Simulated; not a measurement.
# Magnetic order in a calculation of GdIr₂Si₂

GdIr₂Si₂, tetragonal, space group I4/mmm (No. 139). Collinear spins, PBE+U. Red arrows stand for moments up, blue ones for moments down; the arrows' direction in space is only a way to draw them. Other atoms are drawn small. Thin lines mark a cell that repeats in the calculation.

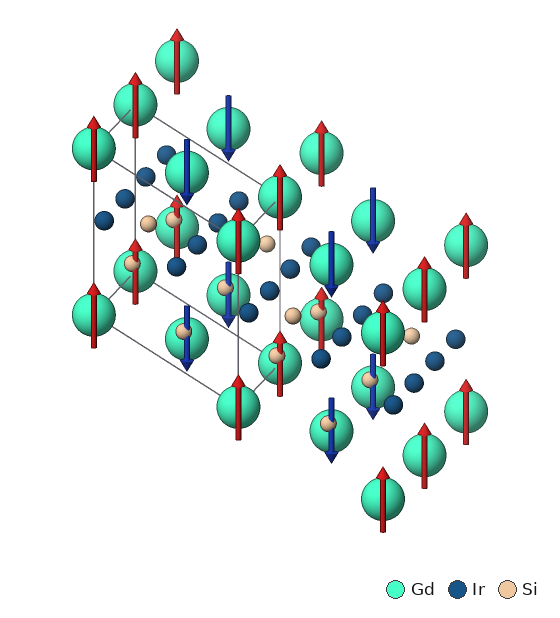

The Gd atoms carry 7.11 μB each, as the program attributes them to the atoms. Counted once each, as many moments point up as down, so the order is antiferromagnetic; the picture shows some atoms more than once. Seen from any one Gd atom, all four Gd at 4.09 Å are antiparallel; of the 12 Gd at 5.79 Å, 8 are parallel and 4 antiparallel. One run doesn't tell whether another order has a lower energy.

Cost of the run (SCF, PBE+U, spin-polarised, GdSi2Ir2, 10 atoms, k-mesh 10×10×5, cutoff 420 eV): 27 s of wall time on 4 threads of Arm Neoverse V2, shared host.
